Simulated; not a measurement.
# Magnetic order in a calculation of MnNiGe

MnNiGe (space group P6₃/mmc, No. 194). Collinear spins, LDA. Arrows show the moments; their direction in space is only a way to draw them. Other atoms are drawn small. Thin lines mark a cell that repeats in the calculation.

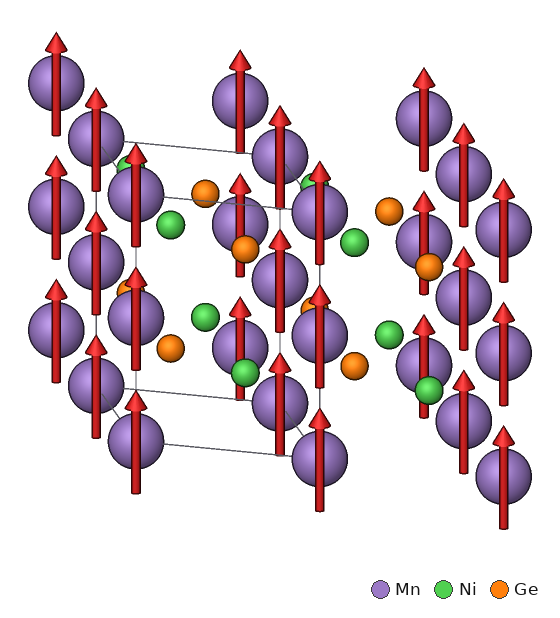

The Mn atoms carry 2.69 μB each, as the program attributes them to the atoms. Weaker moments, up to 0.12 μB on Ni, have no arrow. All Mn moments point the same way: the order is ferromagnetic. Whether this order is the lowest in energy takes runs of other orders to tell.

The run (SCF, LDA, spin-polarised, MnNiGe, 6 atoms, k-mesh 10×10×6, cutoff 420 eV) took 14 s on 4 threads of Arm Neoverse V2, shared host.
